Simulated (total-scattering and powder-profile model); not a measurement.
# Distances between atoms in CaRhO₃: the function G(r)

CaRhO₃, orthorhombic, space group Cmcm (No. 63); a = 3.113 Å, b = 9.802 Å and c = 7.298 Å (computed by DFT). The reduced pair distribution function G(r) below was computed from this structure for neutrons, with data up to Q = 25 Å⁻¹.

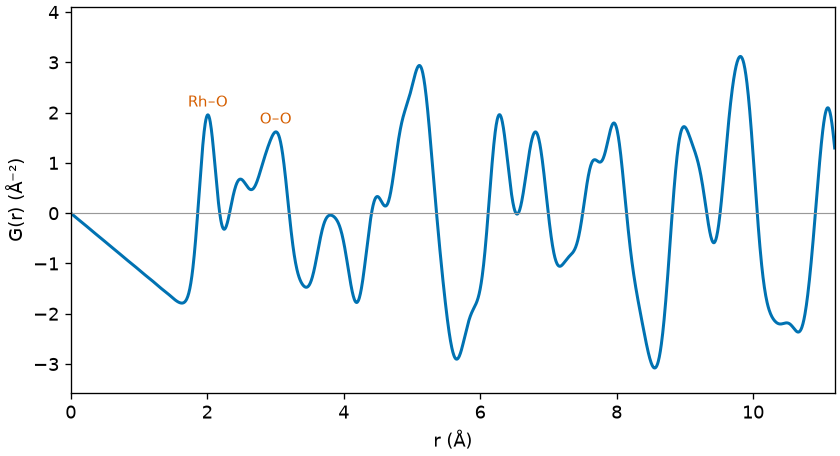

The first peak, at 2.01 Å, comes from Rh–O pairs: in the structure Rh has six O neighbours at 1.97 to 2.03 Å. Ca–O pairs at 2.31 Å lie under the same peak or beside it. Next come Ca–O pairs at 2.44 to 2.51 Å and O–O pairs at 2.60 Å. Below the first distance there are no pairs, so G(r) falls along −4πρ₀r, here with ρ₀ = 0.090 atoms/Å³.

| pair | distance (Å) | neighbours per first atom |
| --- | --- | --- |
| Rh–O | 1.97 to 2.03 | 6 |
| Ca–O | 2.31 | 2 |
| Ca–O | 2.44 to 2.51 | 6 |
| O–O | 2.60 | 0.7 |
| O–O | 2.75 | 2.7 |
| O–O | 2.89 to 2.98 | 4.7 |
| Ca–Rh | 3.06 | 2 |
